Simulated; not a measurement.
# Geometry relaxation, with input and output: Zn6O7 (part 1 of 4)

System: Zn6O7 (slab, 13 atoms in the cell).
Method: DFT PBEsol, scalar-relativistic, plane waves, PAW, PAW set soft_1, spin-polarised.

The structure derives from an entry of the Crystallography Open Database. The input holds or restrains some coordinates. Forces given for the steps count only the free coordinates. It belongs to a series of runs on one base structure; here: end point B relaxed.

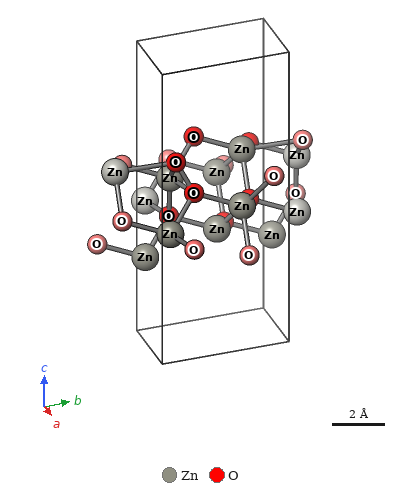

**Figure 1.** The input geometry (ball-and-stick view of the cell of the calculation, with the vacuum cut short, seen slightly off an axis; neighbours outside the cell are drawn fainter). An atom can appear more than once, as a periodic image.

Input file
```yaml
crystal:
  lattice:
    - [5.634881, 0.0, 0.0]
    - [-2.81744, 5.455453, 0.0]
    - [0.0, 0.0, 17.46824]
  atoms:
    - { symbol: Zn, position: [0.33333333, 0.0, 0.05724675] }
    - { symbol: Zn, position: [0.43889287, 0.54445251, 0.10168908] }
    - { symbol: O, position: [0.16122743, 0.6557883, 0.09082737] }
    - { symbol: O, position: [0.26678709, 0.20024088, 0.1352697] }
    - { symbol: Zn, position: [0.87778585, 0.08890509, 0.1461314] }
    - { symbol: Zn, position: [0.9833454, 0.6333576, 0.19057373] }
    - { symbol: O, position: [0.70567996, 0.74469339, 0.17971203] }
    - { symbol: O, position: [0.81123961, 0.28914597, 0.22415435] }
    - { symbol: Zn, position: [0.4222384, 0.17781018, 0.23501606] }
    - { symbol: Zn, position: [0.52779795, 0.72226269, 0.27945838] }
    - { symbol: O, position: [0.2501325, 0.83359848, 0.26859668] }
    - { symbol: O, position: [0.35569216, 0.37805106, 0.313039] }
    - { symbol: O, position: [0.74639401, 1.15945489, 0.29529251], spin: 1.0 }
magnetization:
  spin_polarized: true
basis:
  ecutwfc: 420.0
kpoints:
  mp_grid: { grid: [2, 2, 1] }
hamiltonian:
  xc: pbesol
  pseudopotentials: { kind: paw, paw: { folder: soft_1 } }
scf:
  occupations: { method: gaussian, width: 0.02 }
  lower_state_search: "off"
relax:
  f_tol: 0.03
  max_steps: 60
  adjacent_minimum: "off"
  constraints: [{ sites: [0] }]
output:
  write_density: true
  write_potential: true
  elf: true
  volumetric_format: npy
```

Hardware: 2 threads of Arm Neoverse V1, 24 GiB of memory available, shared host.

Command:
```bash
dft run input.yaml --threads 2 --pin off --max-ram 5120MiB --backend cpu --events-out ev --progress --plain --runs-dir out
```

The program's output
```
Warning: [file] the record states the generating functional pbe (its physics header spells it `PBE`), which answers neither for hamiltonian.xc's functional nor for the pbesol family's — results may be inconsistent (PPs are generated against a specific XC)
Warning: [file] the record states the generating functional pbe (its physics header spells it `PBE`), which answers neither for hamiltonian.xc's functional nor for the pbesol family's — results may be inconsistent (PPs are generated against a specific XC)
Engine: dft, aarch64-unknown-linux-gnu
Pseudopotentials: kind: paw
Pseudopotential: Zn, paw, valence charge 12, recommended cutoff 420 eV (normal), [file]
Pseudopotential: O, paw, valence charge 6, recommended cutoff 420 eV (normal), [file]
Functional definition: PBEsol
  exchange = pbesol_x
  correlation = pbesol_c
Crystal: 13 atoms, lattice volume = 536.988 Å³
Basis set: ecut = 420 eV, 10529 PW (Γ), exchange–correlation on 80×90×240 points (8 copies of the dense FFT grid, shifted against one another)
Bands: 71, of which v1, the nominal top of the filled ones, is band 57 counted from 1 (56 counted from 0)
Symmetry: 1 space group operations
Space group: P1 (ITA 1), of the structure as read, at distance tolerance 8.1e-5 Å
Magnetic group: BNS 1.1 (UNI 1), of the structure as read, at distance tolerance 8.1e-5 Å
k-points: 4
Non-local potential: Zn, projectors of the file, l = 0: 2, l = 1: 2, l = 2: 3, l = 3: 1
Non-local potential: O, projectors of the file, l = 0: 2, l = 1: 2, l = 2: 1
PAW form: soft (Blöchl's): semilocal exchange-correlation on the pseudo side does not see the compensation charge
PAW frozen core: Zn, regenerated for the run's functional, and the local potential with it (the file was generated under x = pbe(κ = 0.804, μ = 0.2195149727645171), c = pbe(β = 0.06672455060314922))
PAW frozen core: O, regenerated for the run's functional, and the local potential with it (the file was generated under x = pbe(κ = 0.804, μ = 0.2195149727645171), c = pbe(β = 0.06672455060314922))
PAW one-centre angular grid: Zn, 590 points (default); XC on 64 Gauss nodes
PAW one-centre angular grid: O, 110 points (default); XC on 64 Gauss nodes
Initial density: superposition of atomic densities (neutral atoms: chi_scale 0, normalization atom)
Starting moments: Σ|m| = 1 μB on 1 of 13 sites
Initial wavefunctions: pseudopotential atomic-orbital guess
Functional: x = pbesol(κ = 0.804, μ = 0.12345679012345678), c = pbesol(β = 0.046)
SCF iter   1: F=—  HF=-23614.013861 eV  |F-HF|=—  |Δ(HF+E_count)|=         —  Δρ=4.56e-2 (↑4.01e-2 ↓4.56e-2)  dr2=6.07e1  dr2_m=6.74e-1  M=0.000 μB ∫|m|=0.239 μB  β_m=0.30  ethr=3.10e-3  ⟨swp⟩=8.5  Hψ=2785  notcnv=0  defer=12
preconditioner: auto → Resta (q_TF=auto, 2.107 Å⁻¹)  ε∞=3.2  [insulator: Δε(μ)=1.139 eV  Ē_g=11.434 eV  σ=0.020 eV  W_gap=1.00  n_scr=76 (ndim 8)  ℏωp=17.1 eV  f_vac=0.628  D(μ)=0.00/eV (n_scr^D=0)  ε∞_Penn≈3.2  vacuum switching on, ρ_ref=9.5e-3 e/Å³]
spin=Collinear: Resta preconditioning applied to the charge; magnetization (m = ρ↑ − ρ↓) channel mixes plain (no charge-response kernel on spin).
SCF iter   2: F=—  HF=-23602.139850 eV  |F-HF|=—  |Δ(HF+E_count)|=    1.19e1  Δρ=1.81e-2 (↑1.71e-2 ↓1.81e-2)  dr2=6.51e0  dr2_m=1.76e-1  M=0.995 μB ∫|m|=1.125 μB  β_m=0.30  ethr=3.10e-3  ⟨swp⟩=3.9  Hψ=1232  notcnv=0  defer=70
SCF iter   3: F=—  HF=-23601.823385 eV  |F-HF|=—  |Δ(HF+E_count)|=   3.16e-1  Δρ=2.07e-2 (↑1.26e-2 ↓2.07e-2)  dr2=9.88e0  dr2_m=3.30e-1  M=0.037 μB ∫|m|=0.269 μB  β_m=0.30  ethr=3.10e-3  ⟨swp⟩=2.9  Hψ=807  notcnv=0  defer=61
SCF iter   4: F=—  HF=-23601.265059 eV  |F-HF|=—  |Δ(HF+E_count)|=   5.58e-1  Δρ=1.65e-2 (↑1.59e-2 ↓1.65e-2)  dr2=8.74e0  dr2_m=4.89e-2  M=0.524 μB ∫|m|=0.619 μB  β_m=0.30  ethr=3.10e-3  ⟨swp⟩=2.6  Hψ=735  notcnv=0  defer=61
SCF iter   5: F=—  HF=-23601.803286 eV  |F-HF|=—  |Δ(HF+E_count)|=   5.38e-1  Δρ=1.65e-2 (↑1.37e-2 ↓1.65e-2)  dr2=6.36e0  dr2_m=8.22e-2  M=0.517 μB ∫|m|=0.970 μB  β_m=1.00  ethr=3.10e-3  ⟨swp⟩=2.2  Hψ=1137  notcnv=0  defer=61
SCF iter   6: F=—  HF=-23601.346398 eV  |F-HF|=—  |Δ(HF+E_count)|=   4.57e-1  Δρ=1.08e-2 (↑1.08e-2 ↓1.03e-2)  dr2=4.22e0  dr2_m=2.41e-3  M=0.500 μB ∫|m|=0.955 μB  β_m=0.30  ethr=3.10e-3  ⟨swp⟩=2.0  Hψ=672  notcnv=0  defer=66
SCF iter   7: F=—  HF=-23600.976432 eV  |F-HF|=—  |Δ(HF+E_count)|=   3.70e-1  Δρ=7.16e-3 (↑7.16e-3 ↓4.28e-3)  dr2=1.24e0  dr2_m=2.19e-2  M=0.500 μB ∫|m|=1.008 μB  β_m=0.30  ethr=3.10e-3  ⟨swp⟩=2.2  Hψ=571  notcnv=0  defer=62
SCF iter   8: F=—  HF=-23600.938871 eV  |F-HF|=—  |Δ(HF+E_count)|=   3.76e-2  Δρ=5.78e-3 (↑5.78e-3 ↓2.04e-3)  dr2=3.90e-1  dr2_m=4.54e-2  M=0.500 μB ∫|m|=1.119 μB  β_m=0.30  ethr=1.08e-3  ⟨swp⟩=1.9  Hψ=651  notcnv=0  defer=58
SCF iter   9: F=—  HF=-23600.958110 eV  |F-HF|=—  |Δ(HF+E_count)|=   1.92e-2  Δρ=8.49e-3 (↑3.25e-3 ↓8.49e-3)  dr2=4.67e-1  dr2_m=1.58e-1  M=0.566 μB ∫|m|=1.393 μB  β_m=0.30  ethr=3.42e-4  ⟨swp⟩=2.5  Hψ=557  notcnv=0  defer=60
SCF iter  10: F=—  HF=-23600.987107 eV  |F-HF|=—  |Δ(HF+E_count)|=   2.90e-2  Δρ=7.47e-3 (↑3.47e-3 ↓7.47e-3)  dr2=1.14e-1  dr2_m=1.45e-1  M=0.500 μB ∫|m|=1.467 μB  β_m=0.30  ethr=3.42e-4  ⟨swp⟩=1.8  Hψ=599  notcnv=0  defer=60
SCF iter  11: F=—  HF=-23601.013621 eV  |F-HF|=—  |Δ(HF+E_count)|=   2.65e-2  Δρ=4.93e-3 (↑3.17e-3 ↓4.93e-3)  dr2=2.47e-2  dr2_m=7.93e-2  M=0.500 μB ∫|m|=1.536 μB  β_m=1.00  ethr=1.00e-4  ⟨swp⟩=2.1  Hψ=840  notcnv=0  defer=60
SCF iter  12: F=—  HF=-23601.047299 eV  |F-HF|=—  |Δ(HF+E_count)|=   3.37e-2  Δρ=2.51e-3 (↑8.53e-4 ↓2.51e-3)  dr2=2.70e-2  dr2_m=1.27e-2  M=0.500 μB ∫|m|=1.663 μB  β_m=0.30  ethr=2.16e-5  ⟨swp⟩=2.8  Hψ=1050  notcnv=0  defer=60
SCF iter  13: F=—  HF=-23601.077273 eV  |F-HF|=—  |Δ(HF+E_count)|=   3.00e-2  Δρ=5.77e-3 (↑1.71e-3 ↓5.77e-3)  dr2=3.81e-1  dr2_m=2.17e-2  M=0.500 μB ∫|m|=1.552 μB  β_m=1.00  ethr=2.16e-5  ⟨swp⟩=2.6  Hψ=1040  notcnv=0  defer=64
SCF iter  14: F=—  HF=-23601.058826 eV  |F-HF|=—  |Δ(HF+E_count)|=   1.84e-2  Δρ=2.99e-3 (↑2.99e-3 ↓2.78e-3)  dr2=2.35e-1  dr2_m=6.22e-4  M=0.500 μB ∫|m|=1.582 μB  β_m=1.00  ethr=2.16e-5  ⟨swp⟩=2.2  Hψ=1047  notcnv=0  defer=64
SCF iter  15: F=—  HF=-23601.046013 eV  |F-HF|=—  |Δ(HF+E_count)|=   1.28e-2  Δρ=2.41e-3 (↑2.41e-3 ↓2.09e-3)  dr2=9.64e-4  dr2_m=2.48e-2  M=0.500 μB ∫|m|=1.683 μB  β_m=0.30  ethr=2.16e-5  ⟨swp⟩=2.0  Hψ=740  notcnv=0  defer=64
Mixer restart at iter 15: flushing history
spin-set hold released at iteration 15 (site moments' squared step at or under half its running peak, from the soft ceiling on): the magnetisation degrees of freedom join the quasi-Newton model from the next iteration; the mixer history was flushed
SCF iter  16: F=—  HF=-23601.054869 eV  |F-HF|=—  |Δ(HF+E_count)|=   8.86e-3  Δρ=3.66e-3 (↑1.72e-3 ↓3.66e-3)  dr2=2.78e-2  dr2_m=3.55e-2  M=0.500 μB ∫|m|=1.711 μB  β_m=0.30  ethr=8.46e-7  ⟨swp⟩=2.1  Hψ=987  notcnv=0  defer=64
SCF iter  17: F=—  HF=-23601.060393 eV  |F-HF|=—  |Δ(HF+E_count)|=   5.52e-3  Δρ=1.86e-3 (↑1.86e-3 ↓7.19e-4)  dr2=1.38e-2  dr2_m=7.00e-3  M=0.500 μB ∫|m|=1.697 μB  β_m=0.08  ethr=8.46e-7  ⟨swp⟩=3.0  Hψ=1196  notcnv=0  defer=64
SCF iter  18: F=—  HF=-23601.064960 eV  |F-HF|=—  |Δ(HF+E_count)|=   4.57e-3  Δρ=1.27e-3 (↑1.27e-3 ↓1.26e-3)  dr2=1.40e-3  dr2_m=7.28e-3  M=0.500 μB ∫|m|=1.723 μB  β_m=0.23  ethr=8.46e-7  ⟨swp⟩=2.0  Hψ=1004  notcnv=0  defer=64
SCF iter  19: F=—  HF=-23601.070407 eV  |F-HF|=—  |Δ(HF+E_count)|=   5.45e-3  Δρ=5.10e-4 (↑4.17e-4 ↓5.10e-4)  dr2=1.71e-3  dr2_m=6.36e-4  M=0.500 μB ∫|m|=1.739 μB  β_m=0.30  ethr=8.46e-7  ⟨swp⟩=2.6  Hψ=1154  notcnv=0  defer=64
SCF iter  20: F=—  HF=-23601.070346 eV  |F-HF|=—  |Δ(HF+E_count)|=   6.06e-5  Δρ=1.29e-4 (↑1.29e-4 ↓1.11e-4)  dr2=1.18e-4  dr2_m=3.66e-5  M=0.500 μB ∫|m|=1.746 μB  β_m=0.40  ethr=8.46e-7  ⟨swp⟩=2.0  Hψ=1019  notcnv=0  defer=64
SCF iter  21: F=—  HF=-23601.070379 eV  |F-HF|=—  |Δ(HF+E_count)|=   3.27e-5  Δρ=9.04e-5 (↑5.99e-5 ↓9.04e-5)  dr2=5.45e-5  dr2_m=1.68e-5  M=0.500 μB ∫|m|=1.745 μB  β_m=0.55  ethr=1.03e-7  ⟨swp⟩=2.0  Hψ=927  notcnv=0  defer=64
SCF iter  22: F=—  HF=-23601.070403 eV  |F-HF|=—  |Δ(HF+E_count)|=   2.42e-5  Δρ=6.11e-5 (↑3.68e-5 ↓6.11e-5)  dr2=3.17e-5  dr2_m=4.77e-6  M=0.500 μB ∫|m|=1.745 μB  β_m=0.52  ethr=4.78e-8  ⟨swp⟩=2.0  Hψ=928  notcnv=0  defer=64
iter 23 did not close the SCF: its close was put off for a magnetic moment that had not settled (scf_convergence_deferred on its scf_iter line)
SCF iter  23: F=-23601.070404 eV  HF=-23601.070405 eV  |F-HF|=4.76e-7  |Δ(HF+E_count)|=   1.84e-6  Δρ=1.99e-5 (↑1.07e-5 ↓1.99e-5)  dr2=1.79e-6  dr2_m=7.19e-7  M=0.500 μB ∫|m|=1.746 μB  β_m=0.58  ethr=1.97e-8  ⟨swp⟩=11.0  Hψ=4794  notcnv=0
SCF iter  24: F=-23601.070406 eV  HF=-23601.070406 eV  |F-HF|=6.42e-8  |Δ(HF+E_count)|=   8.17e-7  Δρ=7.56e-6 (↑4.43e-6 ↓7.56e-6)  dr2=2.45e-7  dr2_m=1.22e-7  M=0.500 μB ∫|m|=1.745 μB  ethr=1.57e-9  ⟨swp⟩=8.0  Hψ=4339  notcnv=0
SCF 1 converged in 24 iterations: F = -23601.070406 eV  dr2 = 2.45e-7
  greatest PAW one-centre occupation: 0.989 electrons in one spin orbital (limit 2), on the Zn atom at site 9 (counted from 0), in its partial waves of l = 2
relax step   1: F+E_penalty+E_count = -23601.07040553 eV  Δ(F+E_penalty+E_count) = +0.000e0 eV  max|allowed force component| = 2.096e0 eV/Å  Δτ_max = 0.0000 Å  (24 SCF iters, dr2 threshold 2.25e-5 eV, accepted)
[...]
Initial density: handed on by an earlier stage of this run
Starting moments: Σ|m| = 1 μB on 1 of 13 sites; this step starts from the density that it was given
Initial wavefunctions: those handed on with the density
preconditioner: auto → Resta (q_TF=auto, 2.107 Å⁻¹)  ε∞=3.4  [insulator: Δε(μ)=0.188 eV  Ē_g=11.127 eV  σ=0.020 eV  W_gap=1.00  n_scr=76 (ndim 8)  ℏωp=17.1 eV  f_vac=0.643  D(μ)=0.00/eV (n_scr^D=0)  ε∞_Penn≈3.4  vacuum switching on, ρ_ref=9.0e-3 e/Å³]
spin=Collinear: Resta preconditioning applied to the charge; magnetization (m = ρ↑ − ρ↓) channel mixes plain (no charge-response kernel on spin).
  greatest PAW one-centre occupation: 0.990 electrons in one spin orbital (limit 2), on the Zn atom at site 9 (counted from 0), in its partial waves of l = 2
relax step   2: F+E_penalty+E_count = -23601.92596240 eV  Δ(F+E_penalty+E_count) = -8.556e-1 eV  max|allowed force component| = 1.924e0 eV/Å  Δτ_max = 0.1941 Å  (11 SCF iters, dr2 threshold 1.00e-4 eV, accepted)
preconditioner: auto → LDOS  [metal: Δε(μ)=0.001 eV  Ē_g=11.249 eV  σ=0.020 eV  W_gap=0.04  n_scr=76 (ndim 8)  ℏωp=17.1 eV  f_vac=0.648  D(μ)=14.19/eV (n_scr^D=90)]
spin=Collinear: LDOS preconditioning applied to the charge; magnetization (m = ρ↑ − ρ↓) channel mixes plain (no charge-response kernel on spin).
preconditioner: auto → Resta (q_TF=auto, 2.107 Å⁻¹)  ε∞=3.3  [insulator: Δε(μ)=0.052 eV  Ē_g=11.245 eV  σ=0.020 eV  W_gap=0.93  n_scr=76 (ndim 8)  ℏωp=17.1 eV  f_vac=0.648  D(μ)=3.22/eV (n_scr^D=4)  ε∞_Penn≈3.3  vacuum switching on, ρ_ref=9.2e-3 e/Å³]
spin=Collinear: Resta preconditioning applied to the charge; magnetization (m = ρ↑ − ρ↓) channel mixes plain (no charge-response kernel on spin).
relax step   3: F+E_penalty+E_count = -23602.88358748 eV  Δ(F+E_penalty+E_count) = -9.576e-1 eV  max|allowed force component| = 1.006e0 eV/Å  Δτ_max = 0.1948 Å  (12 SCF iters, dr2 threshold 1.00e-4 eV, accepted)
preconditioner: auto → Resta (q_TF=auto, 2.107 Å⁻¹)  ε∞=3.3  [insulator: Δε(μ)=0.088 eV  Ē_g=11.266 eV  σ=0.020 eV  W_gap=1.00  n_scr=76 (ndim 8)  ℏωp=17.1 eV  f_vac=0.651  D(μ)=0.11/eV (n_scr^D=0)  ε∞_Penn≈3.3  vacuum switching on, ρ_ref=9.2e-3 e/Å³]
spin=Collinear: Resta preconditioning applied to the charge; magnetization (m = ρ↑ − ρ↓) channel mixes plain (no charge-response kernel on spin).
relax step   4: F+E_penalty+E_count = -23603.41777462 eV  Δ(F+E_penalty+E_count) = -5.342e-1 eV  max|allowed force component| = 6.116e-1 eV/Å  Δτ_max = 0.1948 Å  (17 SCF iters, dr2 threshold 1.00e-4 eV, accepted)
preconditioner: auto → Resta (q_TF=auto, 2.107 Å⁻¹)  ε∞=3.3  [insulator: Δε(μ)=0.130 eV  Ē_g=11.333 eV  σ=0.020 eV  W_gap=1.00  n_scr=76 (ndim 8)  ℏωp=17.1 eV  f_vac=0.653  D(μ)=0.00/eV (n_scr^D=0)  ε∞_Penn≈3.3  vacuum switching on, ρ_ref=9.3e-3 e/Å³]
spin=Collinear: Resta preconditioning applied to the charge; magnetization (m = ρ↑ − ρ↓) channel mixes plain (no charge-response kernel on spin).
preconditioner: auto → LDOS  [metal: Δε(μ)=0.003 eV  Ē_g=11.321 eV  σ=0.020 eV  W_gap=0.09  n_scr=76 (ndim 8)  ℏωp=17.1 eV  f_vac=0.654  D(μ)=15.48/eV (n_scr^D=104)]
spin=Collinear: LDOS preconditioning applied to the charge; magnetization (m = ρ↑ − ρ↓) channel mixes plain (no charge-response kernel on spin).
WARN: the starting moments were not kept: the SCF closed with an absolute magnetisation of 6.3e-4 μB, where they sum to 1 μB in size (1 site). That is at most 0.1 of that sum. Measured as dr2_m measures the in/out step, that magnetisation stands 7.5e-8 eV from none, at or under the dr2_threshold of 1.0e-4 eV: it is no larger than a step whose dr2_m would equal this threshold. The system may hold no moment; this SCF shows only that its start led to no more than that. This SCF took its magnetisation from the state that an earlier stage of the run handed on, and the starting moments (crystal.atoms[].spin, magnetization.per_species, magnetization.initial_magnetization, or on a non-collinear deck that types none of these the spinor_matrix: blocks that start its atoms; where the total moment is fixed, keep their sum and leave initial_magnetization as it is) reach it only through that state. Under a hybrid functional, moments that its semilocal warm-up loses can be held through it (magnetization.spin_locking: {lock_spins: true, release_at_the_exchange_loop: true}, refused in a deck that types no crystal.atoms[].spin or magnetization.per_species, and beside md: or magnetic_configurations:, beside output.atomic_orbital_hamiltonian at one k-point under exchange of full range, and beside output.current_voltage). To try another start, change the starting moments or, where the run itself opened from a saved state (the deck's checkpoint.read, a session's seed or a resume), run it without that state.
relax step   5: F+E_penalty+E_count = -23603.84670252 eV  Δ(F+E_penalty+E_count) = -4.289e-1 eV  max|allowed force component| = 4.503e-1 eV/Å  Δτ_max = 0.1923 Å  (12 SCF iters, dr2 threshold 1.00e-4 eV, accepted)
preconditioner: auto → Resta (q_TF=auto, 2.107 Å⁻¹)  ε∞=3.3  [insulator: Δε(μ)=0.410 eV  Ē_g=11.342 eV  σ=0.020 eV  W_gap=1.00  n_scr=76 (ndim 8)  ℏωp=17.1 eV  f_vac=0.657  D(μ)=0.00/eV (n_scr^D=0)  ε∞_Penn≈3.3  vacuum switching on, ρ_ref=9.3e-3 e/Å³]
spin=Collinear: Resta preconditioning applied to the charge; magnetization (m = ρ↑ − ρ↓) channel mixes plain (no charge-response kernel on spin).
the starting moments were not kept: the SCF closed with an absolute magnetisation of 1.9e-4 μB, where they sum to 1 μB in size (1 site). That is at most 0.1 of that sum. Measured as dr2_m measures the in/out step, that magnetisation stands 1.8e-8 eV from none, at or under the dr2_threshold of 7.5e-5 eV: it is no larger than a step whose dr2_m would equal this threshold.
relax step   6: F+E_penalty+E_count = -23604.09612613 eV  Δ(F+E_penalty+E_count) = -2.494e-1 eV  max|allowed force component| = 5.982e-1 eV/Å  Δτ_max = 0.1950 Å  (9 SCF iters, dr2 threshold 7.50e-5 eV, accepted)
preconditioner: auto → Resta (q_TF=auto, 2.107 Å⁻¹)  ε∞=3.3  [insulator: Δε(μ)=0.810 eV  Ē_g=11.391 eV  σ=0.020 eV  W_gap=1.00  n_scr=76 (ndim 8)  ℏωp=17.1 eV  f_vac=0.659  D(μ)=0.00/eV (n_scr^D=0)  ε∞_Penn≈3.3  vacuum switching on, ρ_ref=9.4e-3 e/Å³]
spin=Collinear: Resta preconditioning applied to the charge; magnetization (m = ρ↑ − ρ↓) channel mixes plain (no charge-response kernel on spin).
the starting moments were not kept: the SCF closed with an absolute magnetisation of 1.8e-4 μB, where they sum to 1 μB in size (1 site). That is at most 0.1 of that sum. Measured as dr2_m measures the in/out step, that magnetisation stands 1.8e-8 eV from none, at or under the dr2_threshold of 1.0e-4 eV: it is no larger than a step whose dr2_m would equal this threshold.
  greatest PAW one-centre occupation: 0.990 electrons in one spin orbital (limit 2), on the Zn atom at site 8 (counted from 0), in its partial waves of l = 2
```

Run time: the PBEsol relaxation behind this (13 atoms in its input) took 6.6 min (wall time) on 2 threads of Arm Neoverse V1. The machine was shared, and the program was a development build.
